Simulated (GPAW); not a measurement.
**TiTe2: plasmons and their dispersion**

Wanted: the plasmon energy of TiTe2 and how it moves with q.

Method: DFT, PBE, plane-wave PAW (GPAW data sets), scalar-relativistic, RPA, finite momentum transfer, in GPAW 26.7.0.

## 1. The structure

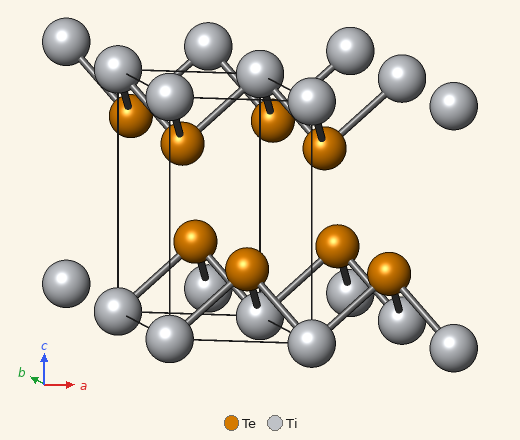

The cell as given, slightly off an axis (tellurium orange, titanium light grey). 2×2×1 cells are drawn. Bonds to atoms that aren't drawn are left out. Some periodic images of atoms are drawn too.

As a file:

```xyz
3
Lattice="3.7770 0.0000 0.0000 -1.8885 3.2710 0.0000 0.0000 0.0000 6.4980" Properties=species:S:1:pos:R:3 pbc="T T T"
Te    0.0000    2.1807    4.7903
Te    1.8885    1.0903    1.7077
Ti    0.0000    0.0000    0.0000
```

## 2. Bands for the response

At the fixed density, many empty bands are solved on the mesh of the response, since the spectrum sums over them.

This step: DFT, PBE, plane-wave PAW (GPAW data sets), scalar-relativistic, bands at fixed density (GPAW 26.7.0).

Contents of nscf.py:

```python
from ase.dft.bandgap import bandgap
from gpaw import GPAW, FermiDirac

calc = GPAW('gs.gpw').fixed_density(kpts={'size': (9, 9, 5), 'gamma': True}, nbands=76, convergence={'bands': 70},
                                    occupations=FermiDirac(0.05), txt='nscf.txt')
print('gap (eV)', bandgap(calc, output=None)[0])
print('direct gap (eV)', bandgap(calc, direct=True, output=None)[0])
print('top band over the Fermi level (eV)', min(calc.get_eigenvalues(kpt=k)[69] for k in range(len(calc.get_ibz_k_points()))) - calc.get_fermi_level())
calc.write('full.gpw', mode='all')
```

The run is started by

```sh
OMP_NUM_THREADS=1 python nscf.py
```

Numbers of over 12 decimals in the logs are rounded to 6 here.

Log:

```text
Diagonalizing LCAO Hamiltonian
Converting LCAO to pw mode
convergence criteria:
- Maximum integral of absolute [eigenst]ate change: 4e-08 eV^2 / valence electron
maximum number of iterations: 150

SCF iterations
|iter     |      energy | eigst |  dens |
|iter:   1||             | +3.87 |       |
|iter:   2||             | +2.66 |       |
|iter:   3||             | +1.68 |       |
[...]
|iter:  20||             | -6.83 |       |
|iter:  21||             | -7.23 |       |
|iter:  22||             | -7.61c|       |
SCF steps: 22
  __  _  _
 | _ |_)|_||  |
 |__||  | ||/\| - 26.7.0

Versions:
  Python: 3.12.14
  ASE:    3.29.0
  Numpy:  2.5.5
  Scipy:  1.18.1
  Libxc:  7.0.0

Input parameters:
  mode=PW(ecut=500.0),
  convergence={'bands': 70},
  gpts=array([20, 20, 35]),
  kpts=MonkhorstPack(size=(9, 9, 5), gamma=True),
  maxiter=150,
  nbands=76,
  occupations=Occupations(name='fermi-dirac', width=0.05, fixmagmom=False),
  parallel={},
  xc=XC(name='PBE')

--- standard output ---
gap (eV) 0.0
direct gap (eV) 0.0
top band over the Fermi level (eV) 36.387351
```

Elapsed: 4.3 min, on 1 thread of Arm Neoverse V1, shared host; peak memory 0.31 GiB.

## 3. Loss at finite momentum

At finite momentum transfer the loss function −Im 1/ε shows plasmons and single-particle transitions.

This step: DFT, PBE, plane-wave PAW (GPAW data sets), scalar-relativistic, RPA, finite momentum transfer (GPAW 26.7.0).

Contents of eels.py:

```python
import numpy as np
from gpaw.response.df import DielectricFunction

df = DielectricFunction('full.gpw', frequencies={'type': 'nonlinear', 'domega0': 0.03, 'omega2': 8},
                        ecut=50,
                        eta=0.15,
                        nbands=70,
                        txt='df.txt')
for i, q_c in enumerate([[0.1111111111, 0.0000000000, 0.0000000000], [0.2222222222, 0.0000000000, 0.0000000000], [0.3333333333, 0.0000000000, 0.0000000000], [0.4444444444, 0.0000000000, 0.0000000000]]):
    df.get_eels_spectrum(xc='RPA', q_c=np.array(q_c), filename=f'eels_{i}.csv')
```

The run is started by

```sh
OMP_NUM_THREADS=1 python eels.py
```

Log:

```text
Using integrator: PointIntegrator
NonLinearFrequencyDescriptor(from 0.000 to 97.120 eV, 538 points)
Nonperiodic BCs:  [False False False]
Using integrator: PointIntegrator
NonLinearFrequencyDescriptor(from 0.000 to 97.120 eV, 538 points)
Nonperiodic BCs:  [False False False]
Using integrator: PointIntegrator

Calculating chi0 body with:
    Ground state adapter containing:
    Number of spins: 1
    Number of kpoints: 405
    Number of irreducible kpoints: 50
    Number of completely occupied states: 9
    Number of partially occupied states: 13

    Linear response parametrization:
    q_c: [0.1111111111, 0.0, 0.0]
    Number of frequency points: 538
    Planewave cutoff: 50.0
    Number of bands: 70
    Number of planewaves: 63
    Broadening (eta): 0.15

Integrating chi0 body.

Symmetries of q_c:
    Direct symmetries (Uq -> q): 2
    Indirect symmetries (TUq -> q): 0
In total 2 allowed symmetries.

225 groups of equivalent kpoints. 44.444444% reduction.

Integral kind: spectral function
```

Run time: 2.8 min. Hardware: 1 thread; peak memory 0.35 GiB.

This step gave:

| Property | Result |
| --- | --- |
| centre of weight of the strongest loss peak in the window | 18.39 eV |

The loss function −Im 1/ε(q,E) has structure finer than the step of the table below, so its rows give means over 5 eV, whole bins alone (the curve runs from 0 to 36 eV). Peaks (eV: height): q = 0.21 Å⁻¹ 18.2: 3.39; q = 0.43 Å⁻¹ 18.6: 3.09; q = 0.64 Å⁻¹ 19.0: 2.57; q = 0.85 Å⁻¹ 20.8: 1.98.

The momentum lies along (0.87, 0.50, 0.00); shown as far as the bands summed reach, 36 eV; sum at mesh points, not converged in k. Table of loss function −Im 1/ε(q,E) by energy loss; means over each step:

| energy loss (eV) | q = 0.21 Å⁻¹ | q = 0.43 Å⁻¹ | q = 0.64 Å⁻¹ | q = 0.85 Å⁻¹ |
| --- | --- | --- | --- | --- |
| 5 | 0.163 | 0.163 | 0.155 | 0.144 |
| 10 | 0.325 | 0.298 | 0.269 | 0.258 |
| 15 | 1.20 | 1.04 | 0.815 | 0.640 |
| 20 | 2.10 | 2.08 | 2.01 | 1.71 |
| 25 | 0.489 | 0.563 | 0.681 | 0.883 |
| 30 | 0.151 | 0.154 | 0.174 | 0.218 |

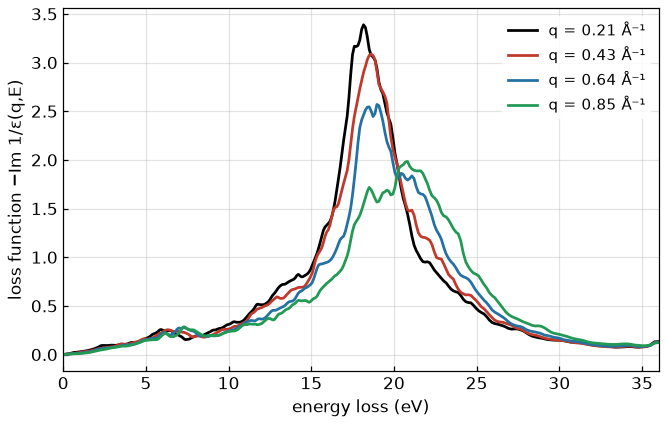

Loss function −Im 1/ε(q,E), plotted against energy loss.

## 4. Results

```
centre of weight of the strongest loss peak in the window (loss at finite momentum, q = 0.21 per Å) : 18.4 eV
```

At q = 0.21 Å⁻¹ the loss function has distinct maxima near 18.2 eV. Loss at finite momentum: the centre of weight of the main loss peak, taken over the points above half height, moves from 18.4 eV at q = 0.21 Å⁻¹ to 20.6 eV at 0.85 Å⁻¹. Heights and fine structure depend on the k-mesh and the broadening typed. Spin-orbit coupling is left out although heavy atoms are present. The window ends at 36 eV, and stronger loss can lie above it. 

[Machine, clock and banner lines and Python warnings are left out of the logs.]

[Logs are printed without paths, hosts, clocks, repeated set-up lines and the standing remarks that a program may print on its own settings, such as how far it seeks lower states.]

[Hosts, paths, dates, database ids (printed as entryN), source tags and the programs' standing remarks are cut or masked in the printed files.]
